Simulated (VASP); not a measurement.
Core levels calculation of AlPt (part 1 of 2)

System: AlPt (P2₁3, 16 atoms in the cell).
Method: Kohn-Sham DFT of a periodic cell, LDA, VASP PAW LDA potentials, recommended, no spin polarisation (VASP 6.6.1).

The structure derives from a Materials Project entry.

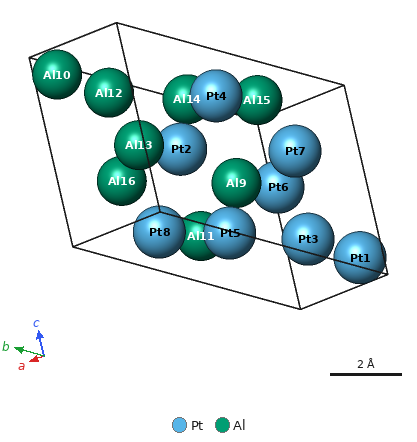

*The input geometry (spheres-only view of the cell of the calculation, seen at an oblique angle; atoms are numbered from 1 in the order of the input). An atom can appear more than once, as a periodic image.*

INCAR
```
SYSTEM = AlPt
ALGO     = Fast           ! electronic algorithm
CLL      = 3            
CLN      = 4            
CLNT     = 1            
CLZ      = 1            
EDIFF    = 1E-6           ! SCF threshold, eV
ENCUT    = 520            ! plane-wave cutoff, eV
ICORELEVEL= 2            
ISIF     = 2              ! what is computed and relaxed
ISMEAR   = 1              ! smearing method
KPAR     = 4            
LASPH    = .TRUE.         ! aspherical terms in the spheres
LCHARG   = .FALSE.        ! write CHGCAR
LREAL    = .FALSE.        ! projectors in reciprocal space
LWAVE    = .FALSE.        ! write WAVECAR
NELECT   = 105.0        
NELM     = 80             ! most SCF steps
PREC     = Accurate       ! precision mode
SIGMA    = 0.1            ! smearing width, eV
```

KPOINTS
```
k-points
0
G
  6 6 6
  0 0 0
```

POSCAR
```
AlPt
1.0
    0.0000000000      4.8789320700      4.8789320700
    4.8789320700      0.0000000000      4.8789320700
    4.8789320700      4.8789320700      0.0000000000
Pt Pt Al
1 7 8
Direct
    0.0775315300      0.0775315300      0.0775315300
    0.5775315300      0.5775315300      0.5775315300
    0.5775315300      0.0775315300      0.2674054100
    0.0775315300      0.5775315300      0.7674054100
    0.2674054100      0.5775315300      0.0775315300
    0.7674054100      0.0775315300      0.5775315300
    0.0775315300      0.2674054100      0.5775315300
    0.5775315300      0.7674054100      0.0775315300
    0.4220160500      0.4220160500      0.4220160500
    0.9220160500      0.9220160500      0.9220160500
    0.9220160500      0.4220160500      0.2339518500
    0.4220160500      0.9220160500      0.7339518500
    0.2339518500      0.9220160500      0.4220160500
    0.7339518500      0.4220160500      0.9220160500
    0.4220160500      0.2339518500      0.9220160500
    0.9220160500      0.7339518500      0.4220160500
```

Command:
```bash
cat potpaw_LDA.64/Pt/POTCAR potpaw_LDA.64/Pt/POTCAR potpaw_LDA.64/Al/POTCAR > POTCAR
mpirun -np 4 vasp_std > vasp.out
```

OSZICAR
```
N       E                     dE             d eps       ncg     rms          rms(c)
DAV:   1     0.398962163828E+03    0.39896E+03   -0.49010E+04  5040   0.152E+03
DAV:   2    -0.204942807256E+03   -0.60390E+03   -0.57747E+03  5632   0.295E+02
DAV:   3    -0.236481631793E+03   -0.31539E+02   -0.30997E+02  6035   0.577E+01
DAV:   4    -0.237026491595E+03   -0.54486E+00   -0.54262E+00  5936   0.809E+00
DAV:   5    -0.237035003575E+03   -0.85120E-02   -0.85081E-02  5771   0.102E+00    0.594E+01
RMM:   6    -0.230852855604E+03    0.61821E+01   -0.31405E+01  5044   0.199E+01    0.104E+01
RMM:   7    -0.230486579704E+03    0.36628E+00   -0.23572E+00  5285   0.505E+00    0.680E+00
RMM:   8    -0.230323386074E+03    0.16319E+00   -0.58116E-01  5446   0.228E+00    0.115E+00
RMM:   9    -0.230329681293E+03   -0.62952E-02   -0.12675E-01  5856   0.900E-01    0.623E-01
RMM:  10    -0.230329827250E+03   -0.14596E-03   -0.19526E-02  5840   0.389E-01    0.344E-01
RMM:  11    -0.230329693779E+03    0.13347E-03   -0.61370E-03  5645   0.240E-01    0.108E-01
RMM:  12    -0.230329809707E+03   -0.11593E-03   -0.16756E-03  5925   0.112E-01    0.563E-02
RMM:  13    -0.230329809545E+03    0.16158E-06   -0.27710E-04  5644   0.519E-02    0.241E-02
RMM:  14    -0.230329815946E+03   -0.64012E-05   -0.87898E-05  5879   0.269E-02    0.108E-02
RMM:  15    -0.230329816206E+03   -0.25933E-06   -0.17465E-05  5744   0.129E-02    0.467E-03
RMM:  16    -0.230329816554E+03   -0.34866E-06   -0.47904E-06  4184   0.613E-03
   1 F= -.23032982E+03 E0= -.23032995E+03  d E =0.401881E-03
```

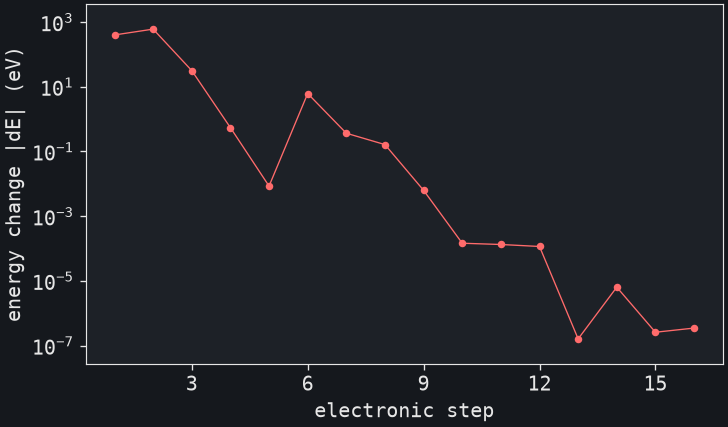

*Convergence of the self-consistent field: energy change |dE| against the electronic step.*

It takes 16 electronic steps. The density is held fixed in the first few steps, and dE rises again when its update begins.

Parts of OUTCAR
```
SYSTEM = AlPt
   EDIFF = 1E-6
   ENCUT = 520
   ISIF = 2
   ISMEAR = 1
   LASPH = .TRUE.
   LREAL = .FALSE.
   NELECT = 105.0
   NELM = 80
   PREC = Accurate

 ion  position               nearest neighbor table
   1  0.078  0.078  0.078-  12 2.60  14 2.60  16 2.60  11 2.61  15 2.61  13 2.61  10 2.63   6 3.02
                             8 3.02   4 3.02   7 3.02   5 3.02   3 3.02
   2  0.578  0.578  0.578-  11 2.60  13 2.60  15 2.60  14 2.61  12 2.61  16 2.61   9 2.63   5 3.02
                             7 3.02   3 3.02   8 3.02   6 3.02   4 3.02
   3  0.578  0.078  0.267-   9 2.60  13 2.60  16 2.60  14 2.61  15 2.61  10 2.61  12 2.63   8 3.02
                             1 3.02   5 3.02   6 3.02   2 3.02   7 3.02
   4  0.078  0.578  0.767-  10 2.60  14 2.60  15 2.60   9 2.61  13 2.61  16 2.61  11 2.63   7 3.02
                             2 3.02   5 3.02   6 3.02   1 3.02   8 3.02
   5  0.267  0.578  0.078-   9 2.60  12 2.60  15 2.60  10 2.61  11 2.61  16 2.61  14 2.63   4 3.02
                             8 3.02   1 3.02   2 3.02   3 3.02   7 3.02
   6  0.767  0.078  0.578-  10 2.60  11 2.60  16 2.60  12 2.61  15 2.61   9 2.61  13 2.63   3 3.02
                             7 3.02   2 3.02   1 3.02   4 3.02   8 3.02
   7  0.078  0.267  0.578-   9 2.60  11 2.60  14 2.60  12 2.61  13 2.61  10 2.61  16 2.63   6 3.02
                             1 3.02   3 3.02   4 3.02   2 3.02   5 3.02
   8  0.578  0.767  0.078-  10 2.60  12 2.60  13 2.60   9 2.61  11 2.61  14 2.61  15 2.63   5 3.02
                             2 3.02   3 3.02   4 3.02   1 3.02   6 3.02
   9  0.422  0.422  0.422-   3 2.60   5 2.60   7 2.60   6 2.61   4 2.61   8 2.61   2 2.63  11 3.02
                            13 3.02  14 3.02  12 3.02  16 3.02  15 3.02
  10  0.922  0.922  0.922-   4 2.60   6 2.60   8 2.60   3 2.61   7 2.61   5 2.61   1 2.63  12 3.02
                            14 3.02  13 3.02  11 3.02  15 3.02  16 3.02
  11  0.922  0.422  0.234-   2 2.60   6 2.60   7 2.60   1 2.61   5 2.61   8 2.61   4 2.63  10 3.02
                            14 3.02  16 3.02   9 3.02  13 3.02  15 3.02
  12  0.422  0.922  0.734-   1 2.60   5 2.60   8 2.60   6 2.61   7 2.61   2 2.61   3 2.63   9 3.02
                            13 3.02  15 3.02  10 3.02  14 3.02  16 3.02
  13  0.234  0.922  0.422-   2 2.60   3 2.60   8 2.60   4 2.61   7 2.61   1 2.61   6 2.63  10 3.02
                            12 3.02  16 3.02  15 3.02   9 3.02  11 3.02
  14  0.734  0.422  0.922-   1 2.60   4 2.60   7 2.60   2 2.61   3 2.61   8 2.61   5 2.63   9 3.02
                            11 3.02  15 3.02  16 3.02  10 3.02  12 3.02
  15  0.422  0.234  0.922-   2 2.60   4 2.60   5 2.60   1 2.61   3 2.61   6 2.61   8 2.63  10 3.02
                            12 3.02  13 3.02  14 3.02   9 3.02  11 3.02
  16  0.922  0.734  0.422-   1 2.60   3 2.60   6 2.60   4 2.61   5 2.61   2 2.61   7 2.63   9 3.02
                            11 3.02  13 3.02  14 3.02  10 3.02  12 3.02

  LATTYP: Found a face centered cubic cell.
 ALAT       =     9.7578641400

  Lattice vectors:

 A1 = (   0.0000000000,   4.8789320700,   4.8789320700)
 A2 = (   4.8789320700,   0.0000000000,   4.8789320700)
 A3 = (   4.8789320700,   4.8789320700,   0.0000000000)

Analysis of symmetry for initial positions (statically):
=====================================================================
 Subroutine PRICEL returns:
 Original cell was already a primitive cell.

 Routine SETGRP: Setting up the symmetry group for a
 face centered cubic supercell.

 Subroutine GETGRP returns: Found  3 space group operations
 (whereof  3 operations were pure point group operations)
 out of a pool of 48 trial point group operations.

The static configuration has the point symmetry C_3 .

Analysis of symmetry for dynamics (positions and initial velocities):
=====================================================================
 Subroutine PRICEL returns:
 Original cell was already a primitive cell.

 Routine SETGRP: Setting up the symmetry group for a
 face centered cubic supercell.

 Subroutine GETGRP returns: Found  3 space group operations
 (whereof  3 operations were pure point group operations)
 out of a pool of 48 trial point group operations.

The dynamic configuration has the point symmetry C_3 .

 Subroutine INISYM returns: Found  3 space group operations
 (whereof  3 operations are pure point group operations),
 and found     1 'primitive' translations

----------------------------------------------------------------------------------------

                                     Primitive cell

  volume of cell :     232.2760

  direct lattice vectors                    reciprocal lattice vectors
     0.000000000  4.878932070  4.878932070    -0.102481443  0.102481443  0.102481443
     4.878932070  0.000000000  4.878932070     0.102481443 -0.102481443  0.102481443
     4.878932070  4.878932070  0.000000000     0.102481443  0.102481443 -0.102481443

  length of vectors
     6.899851903  6.899851903  6.899851903     0.177503067  0.177503067  0.177503067

  position of ions in fractional coordinates (direct lattice)
     0.077531530  0.077531530  0.077531530
     0.577531530  0.577531530  0.577531530
     0.577531530  0.077531530  0.267405410
     0.077531530  0.577531530  0.767405410
     0.267405410  0.577531530  0.077531530
     0.767405410  0.077531530  0.577531530
     0.077531530  0.267405410  0.577531530
     0.577531530  0.767405410  0.077531530
     0.422016050  0.422016050  0.422016050
     0.922016050  0.922016050  0.922016050
     0.922016050  0.422016050  0.233951850
     0.422016050  0.922016050  0.733951850
     0.233951850  0.922016050  0.422016050
     0.733951850  0.422016050  0.922016050
     0.422016050  0.233951850  0.922016050
     0.922016050  0.733951850  0.422016050

  ion indices of the primitive-cell ions
   primitive index   ion index
                 1           1
                 2           2
                 3           3
                 4           4
                 5           5
                 6           6
                 7           7
                 8           8
                 9           9
                10          10
                11          11
                12          12
                13          13
                14          14
                15          15
                16          16

----------------------------------------------------------------------------------------

 KPOINTS: k-points

Automatic generation of k-mesh.
 Grid dimensions read from file:
 generate k-points for:    6    6    6

 Generating k-lattice:

  Cartesian coordinates                     Fractional coordinates (reciprocal lattice)
    -0.017080241  0.017080241  0.017080241     0.166666667  0.000000000  0.000000000
     0.017080241 -0.017080241  0.017080241     0.000000000  0.166666667  0.000000000
     0.017080241  0.017080241 -0.017080241     0.000000000  0.000000000  0.166666667

  Length of vectors
     0.029583844  0.029583844  0.029583844

  Shift w.r.t. Gamma in fractional coordinates (k-lattice)
     0.000000000  0.000000000  0.000000000

 Subroutine IBZKPT returns following result:
 ===========================================

 Found     40 irreducible k-points:

 Following reciprocal coordinates:
            Coordinates               Weight
  0.000000  0.000000  0.000000      1.000000
  0.166667  0.000000  0.000000      6.000000
  0.166667  0.166667  0.166667      2.000000
  0.333333  0.000000  0.000000      6.000000
  0.333333  0.333333  0.333333      2.000000
  0.500000  0.000000  0.000000      3.000000
  0.500000  0.500000  0.500000      1.000000
  0.166667  0.166667  0.000000      6.000000
  0.333333  0.166667  0.000000      6.000000
  0.166667  0.166667 -0.166667      6.000000
  0.333333  0.166667  0.333333      6.000000
  0.166667  0.333333  0.000000      6.000000
  0.500000  0.166667  0.000000      6.000000
  0.166667  0.166667 -0.333333      6.000000
  0.500000  0.333333  0.500000      6.000000
  0.166667  0.500000  0.000000      6.000000
 -0.333333  0.166667  0.000000      6.000000
  0.166667  0.166667  0.500000      6.000000
 -0.333333  0.500000 -0.333333      6.000000
  0.166667 -0.333333  0.000000      6.000000
 -0.166667  0.166667  0.000000      6.000000
  0.166667  0.166667  0.333333      6.000000
  0.333333  0.333333  0.000000      6.000000
  0.500000  0.333333  0.000000      6.000000
 [... further k-points ...]
   k-points           NKPTS =     40   k-points in BZ     NKDIM =     40   number of bands    NBANDS=     63
   number of dos      NEDOS =    301   number of ions     NIONS =     16
   total plane-waves  NPLWV = 157464
   dimension x,y,z NGX =    54 NGY =   54 NGZ =   54
   dimension x,y,z NGXF=   108 NGYF=  108 NGZF=  108
   ions per type =               1   7   8
   NGX,Y,Z   is equivalent  to a cutoff of  13.01, 13.01, 13.01 a.u.
   NGXF,Y,Z  is equivalent  to a cutoff of  26.02, 26.02, 26.02 a.u.
 SYSTEM =  AlPt
   PREC   = accura    normal or accurate (medium, high low for compatibility)
   ISTART =      0    job   : 0-new  1-cont  2-samecut
   ICHARG =      2    charge: 1-file 2-atom 10-const
   ISPIN  =      1    spin polarized calculation?
   LNONCOLLINEAR =      F non collinear calculations
   LSORBIT =      F    spin-orbit coupling
   LASPH  =      T    aspherical Exc in radial PAW
   ENCUT  =  520.0 eV  38.22 Ry    6.18 a.u.  12.83 12.83 12.83*2*pi/ulx,y,z
   NELM   =     80;   NELMIN=  2; NELMDL= -5     # of ELM steps
   EDIFF  = 0.1E-05   stopping-criterion for ELM
   LREAL  =      F    real-space projection
   EDIFFG = 0.1E-04   stopping-criterion for IOM
   NSW    =      0    number of steps for IOM
   IBRION =     -1    ionic relax: 0-MD 1-quasi-New 2-CG
   NFREE  =      0    steps in history (QN), initial steepest desc. (CG)
   ISIF   =      2    stress and relaxation
   ISYM   =      2    0-nonsym 1-usesym 2-fastsym
   POTIM  = 0.5000    time-step for ionic-motion
   TEBEG  =    0.0;   TEEND  =   0.0 temperature during run
   PSTRESS=    0.0 pullay stress
   NELECT =     105.0000    total number of electrons
   NUPDOWN=      -1.0000    fix difference up-down
   EMIN   =  10.00;   EMAX   =-10.00  energy-range for DOS
   EFERMI =   0.00;   METHOD = LEGACY
   ISMEAR =     1;   SIGMA  =   0.10  broadening in eV -4-tet -1-fermi 0-gaus
   EFERMI_NEDOS =   21; number of points for ismear=-14 and -15
   IALGO  =     68    algorithm
   IMIX   =      4    mixing-type and parameters
     AMIX     =   0.40;   BMIX     =  1.00
     AMIX_MAG =   1.60;   BMIX_MAG =  1.00
  volume/ion in A,a.u.               =      14.52        97.97
  Fermi-wavevector in a.u.,A,eV,Ry     =   1.256425  2.374299 21.478201  1.578603
  Thomas-Fermi vector in A             =   2.390133
   LORBIT       =      0    0 simple, 1 ext, 2 COOP (PROOUT), +10 PAW based schemes
   GGA     = CA    functional components
   LHFCALC =     F    Hartree Fock is set to
   AEXX    =    0.0000 exact exchange contribution
   IVDW    =     0    specifies the selected vdW correction
   LEPSILON=     F    determine dielectric tensor
   LRPA    =     F    only Hartree local field effects (RPA)
 non-spin polarized calculation
 RMM-DIIS sequential band-by-band and
 Methfessel and Paxton  Order N= 1 SIGMA  =   0.10
  energy-cutoff  :      520.00
  volume of cell :      232.28
 maximum number of plane-waves:      6314
 NGX is ok and might be reduce to    54
   NGX = 25   NGY = 25   NGZ = 25

 number of electron     104.9999999 magnetization

 Free energy of the ion-electron system (eV)
  ---------------------------------------------------
  ext. energy  EPLUGINS =         0.00000000
  ---------------------------------------------------
  free energy    TOTEN  =      -230.32981655 eV

  energy without entropy =     -230.33021843  energy(sigma->0) =     -230.32995051

 the core state eigenenergies are
   1-  1s -77869.4606  2s -13710.5047  2p -11902.9468  3s  -3237.5606  3p  -2710.1139
       3d  -2136.8621  4s   -701.7243  4p   -527.1494  4d   -315.0667  4f    -78.3810
       5s    -95.4125  5p    -47.8133
   2-  1s -77835.4605  2s -13676.1775  2p -11868.6749  3s  -3203.7395  3p  -2676.3809
       3d  -2102.8512  4s   -677.0040  4p   -503.6776  4d   -292.6938  4f    -57.2513
       5s    -87.8997  5p    -42.3036
   3-  1s -77835.5132  2s -13676.2314  2p -11868.7288  3s  -3203.7932  3p  -2676.4345
       3d  -2102.9050  4s   -677.0573  4p   -503.7310  4d   -292.7471  4f    -57.3046
       5s    -87.9524  5p    -42.3557
   4-  1s -77835.5055  2s -13676.2237  2p -11868.7210  3s  -3203.7865  3p  -2676.4279
       3d  -2102.8982  4s   -677.0521  4p   -503.7259  4d   -292.7422  4f    -57.3000
       5s    -87.9507  5p    -42.3554
   5-  1s -77835.5132  2s -13676.2314  2p -11868.7288  3s  -3203.7932  3p  -2676.4345
       3d  -2102.9050  4s   -677.0573  4p   -503.7310  4d   -292.7471  4f    -57.3046
       5s    -87.9524  5p    -42.3557
   6-  1s -77835.5055  2s -13676.2237  2p -11868.7210  3s  -3203.7865  3p  -2676.4279
       3d  -2102.8982  4s   -677.0521  4p   -503.7259  4d   -292.7422  4f    -57.3000
       5s    -87.9507  5p    -42.3554
   7-  1s -77835.5132  2s -13676.2314  2p -11868.7288  3s  -3203.7932  3p  -2676.4345
       3d  -2102.9050  4s   -677.0573  4p   -503.7310  4d   -292.7471  4f    -57.3046
       5s    -87.9524  5p    -42.3557
   8-  1s -77835.5055  2s -13676.2237  2p -11868.7210  3s  -3203.7865  3p  -2676.4279
       3d  -2102.8982  4s   -677.0521  4p   -503.7259  4d   -292.7422  4f    -57.3000
       5s    -87.9507  5p    -42.3554
   9-  1s  -1486.4282  2s    -91.7660  2p    -54.0495
  10-  1s  -1486.4773  2s    -91.8223  2p    -54.1055
  11-  1s  -1486.5260  2s    -91.8713  2p    -54.1546
  12-  1s  -1486.5071  2s    -91.8522  2p    -54.1355
  13-  1s  -1486.5260  2s    -91.8713  2p    -54.1546
  14-  1s  -1486.5071  2s    -91.8522  2p    -54.1355
  15-  1s  -1486.5260  2s    -91.8713  2p    -54.1546
  16-  1s  -1486.5071  2s    -91.8522  2p    -54.1355

 E-fermi :  10.8792     XC(G=0): -12.3547     alpha+bet :-17.2145

 val. band max:       10.8013228414   @ k =   0.3333   0.3333   0.0000
 cond. band min:      10.8813592078   @ k =   0.1667   0.3333   0.0000
 fundamental gap:      0.0800363664
 Fermi energy:        10.8791992921
```

The VASP run behind this (16 atoms in its input) took 5.4 min of wall time on 4 MPI ranks of AMD EPYC 7R13 (Zen 3). The host was shared with other jobs.
